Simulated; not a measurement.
**A point defect in Al2O3: densities and their changes**

Supercell: a = 7.00 Å, b = 7.00 Å, c = 7.00 Å, α = 85.72°, β = 85.72°, γ = 85.72°.

Theory: DFT PBE, scalar-relativistic, plane waves, PAW.

Core electrons are frozen (PAW), so the maps are meaningful between the atoms, not at the nuclei.

Part 1: The defect

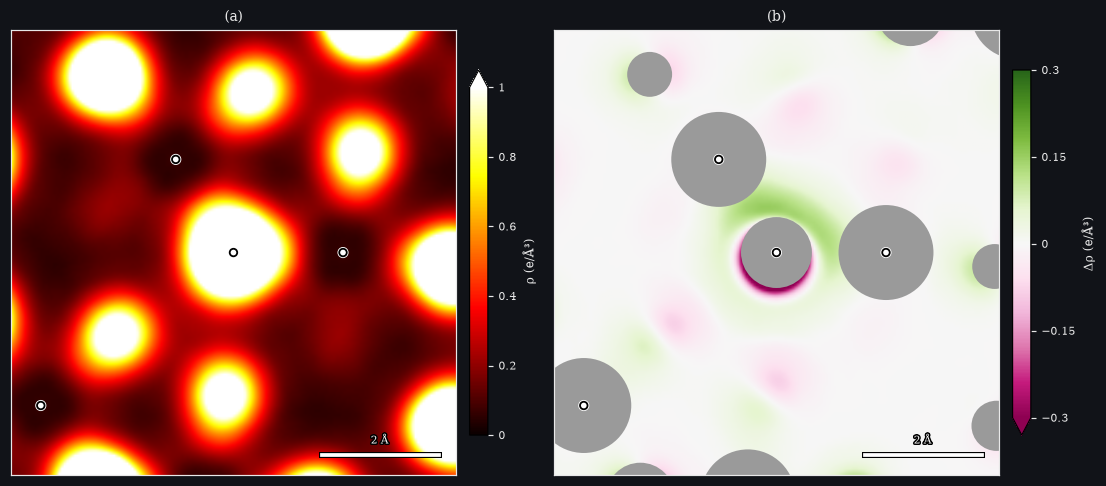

A point defect in Al2O3, in a 40-site supercell (relaxed): (a) valence pseudo-density and (b) its difference from the perfect crystal, on a plane through the defect site (centre) and two of its neighbours; periodic copies of the defect may show near the edges. Circles mark nuclei; grey discs cover the cores in (b).

Host space group R-3c; k mesh 3×3×3, Gaussian smearing of 0.05 eV; spin-polarised. Periodic copies of the defect are only 7.0 Å apart, so its states may overlap. The defect started at one place with small seeded moments; other sites and spin states weren't tried.

> Which defect is it: an aluminium vacancy, interstitial H or N on an oxygen site?

N on an oxygen site: the site holds an atom whose density differs from that of its host twins. Counted by group (filled d shells left out), the cell holds 1 valence electron fewer than the perfect one.

Part 2: Spin

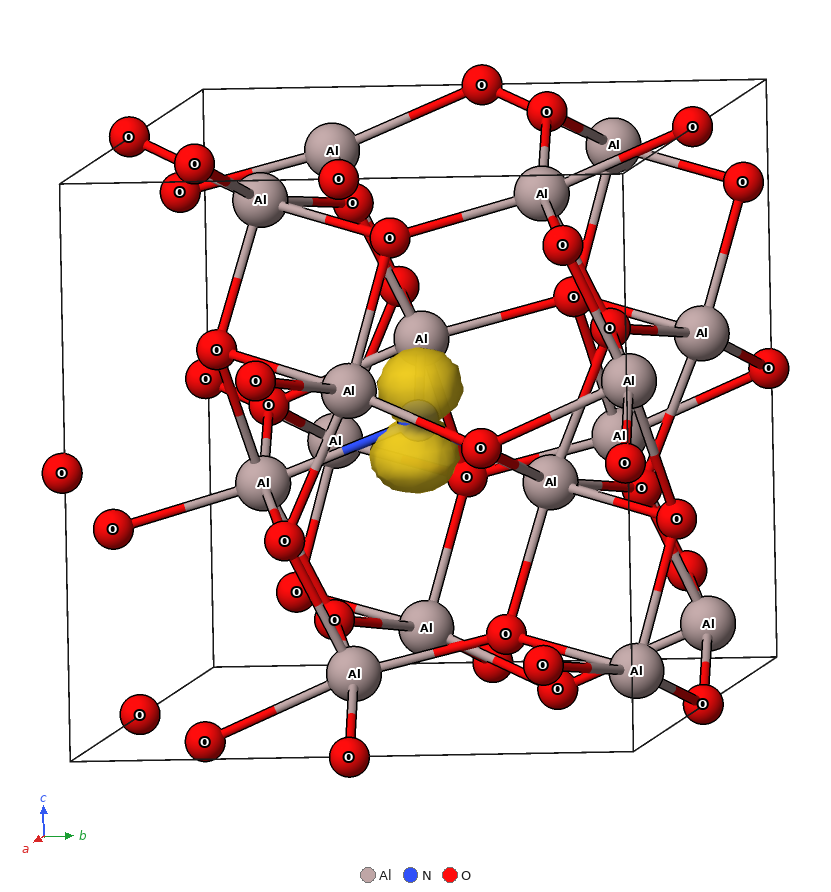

N on an oxygen site in Al2O3 (40-site supercell, relaxed). Spin density (up less down): yellow surfaces at +0.2, none at −0.2 e/Å³, in the supercell (defect at the centre) seen slightly off an axis.

> What does the spin density show?

The supercell carries 1.0 μB.
The unpaired spin is localised: over 95 % of it stands above the even share that like atoms far from the site hold, and about 75 % lies on the five atoms within 2.1 Å of the site, out of 40. The largest shares are on the N atom at the site (75 %) and two O atoms 2.7 Å from the site (10 % together).
Shares are sums over atomic cells sized by the Bader volumes, so neighbours' cells catch the tails of the central atom's orbitals, and their own moments can be near zero or opposite.

Part 3: States near the Fermi level

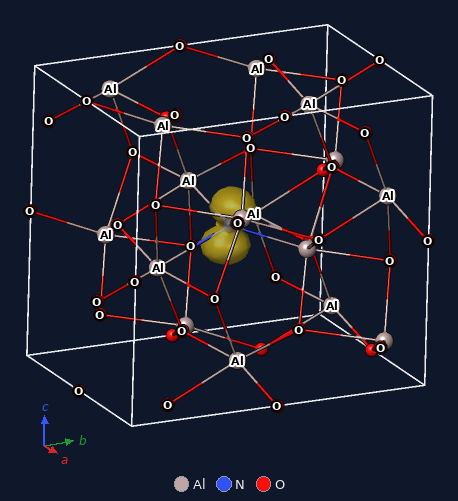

*N on an oxygen site in Al2O3 (40-site supercell, relaxed). Density of the Kohn–Sham states between +0.47 and +0.64 eV from the Fermi level (set midway between the highest filled and lowest empty level), scaled to one electron: yellow surface at 0.15 1/Å³, in the supercell (defect at the centre) seen slightly off an axis.*

> Is this a localised defect state, and where does it sit?

The state is localised: about 95 % of it stands above the even share that like atoms far from the site hold, and about 70 % lies on the five atoms within 2.1 Å of the site, out of 40. The largest shares are on the N atom at the site (70 %) and two O atoms 2.7 Å from the site (10 % together). Shares are sums over atomic cells sized by the Bader volumes. Projected on a minimal set of atomic orbitals, a measure other than the cells, its character is N 2p (70 %) and O 2p (20 %). The window holds 1 spin-orbital, empty, all of one spin. The perfect supercell's gap on this k mesh is 6.2 eV (semilocal functionals narrow gaps, and a coarse mesh can miss the band edges).

Part 4: Changing the charge

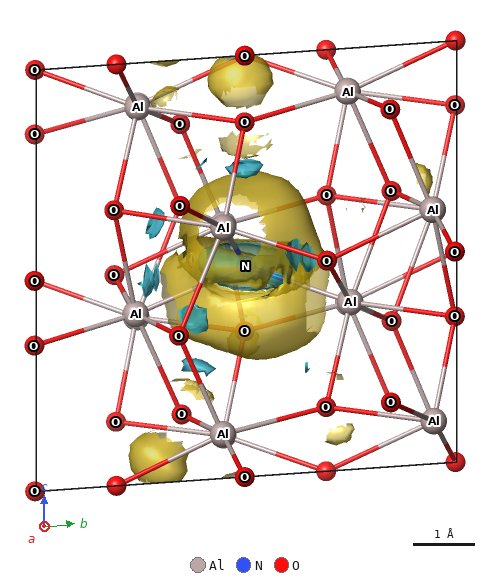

N on an oxygen site in Al2O3 (40-site supercell, charge −1 at the neutral defect's positions). Change of density from the neutral defect, for each electron added, positive where density is gained: yellow surfaces at +0.015 and cyan ones at −0.015 1/Å³, in the supercell (defect at the centre) seen along the a axis (the regions close to the nuclei are left out). Cores are masked to 0.8 Å (Al), 0.6 Å (N) and 0.6 Å (O).

Host space group R-3c; k mesh 3×3×3, Gaussian smearing of 0.05 eV; spin-polarised; the charge is compensated by a uniform background, with no correction for the cell's size. Periodic copies of the defect are only 7.0 Å apart, so its states may overlap. The defect started at one place with small seeded moments; other sites and spin states weren't tried.

> Where does the charge come from or go?

The map is the change of the whole density, so it holds the host's screening as well as the carrier: about 50 % of it stands above the even share that like atoms far from the site hold, and about 45 % lies on the five atoms within 2.1 Å of the site, out of 40. The largest shares are on the N atom at the site (40 %).
- Shares are sums over atomic cells sized by the Bader volumes.
- The moment goes from 1.0 to 0.0 μB.
- The moment changes by about one μB, so the electron added is of one spin; this alone doesn't say whether it belongs to the defect or to a host band.

Timing: 5 timed runs behind this (inputs of 40 atoms) took 2.5 s to 1.8 min of wall time each (median 73 s), on 4 threads of Intel Xeon 6975P-C (Granite Rapids). Launch command: `dft run input.yaml --threads 4 --pin off --max-ram 10240MiB --backend cpu --events-out ev --progress --plain --runs-dir out`. The machines were shared with other jobs. The program was a development build.
